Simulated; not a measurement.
# Be seen along its three axes

Be (space group P6₃/mmc, No. 194); a = 2.255 Å and c = 3.558 Å. The picture shows the structure after relaxing cell and atoms with PBEsol.

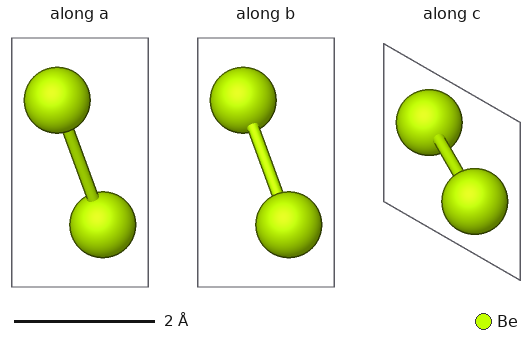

Down c the outline of the cell is a rhombus with angles of 60° and 120°, 2.25 Å on a side. The other two views show the cell's height c = 3.56 Å.

Cost of the run (cell relaxation, PBEsol, Be, 2 atoms, k-mesh 21×21×12, cutoff 420 eV): 3.5 s of wall time on 4 threads of Arm Neoverse V1, shared host.
